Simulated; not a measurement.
# Relaxation around a La vacancy in CaLa₂S₄

A La vacancy in CaLa₂S₄, a crystal with space group I4̄2d: charge state −1, in a supercell of 55 atoms whose total spin moment was set to 2 μB. The atoms were relaxed with PBEsol.

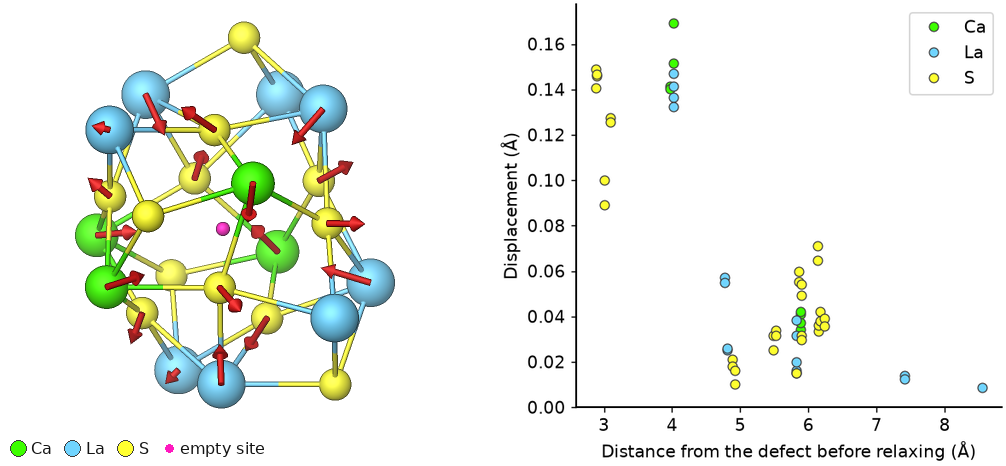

Left: the surroundings of the defect before relaxing, with arrows 9 times as long as the displacements. Right: how far each atom moves.

The nearest neighbours of the empty site are eight S. Their distance from it grows from 2.97 to 3.08 Å on average. The largest displacement is 0.17 Å; beyond 6.0 Å, half the shortest distance between a defect and its periodic image, no atom moves by more than 0.08 Å.

Measured cost: 4.3 min on 4 threads of Arm Neoverse V1, shared host (relaxation of atoms, PBEsol, spin-polarised, Ca8La15S32, 55 atoms, charge -1, k-mesh 1×1×1, cutoff 420 eV).
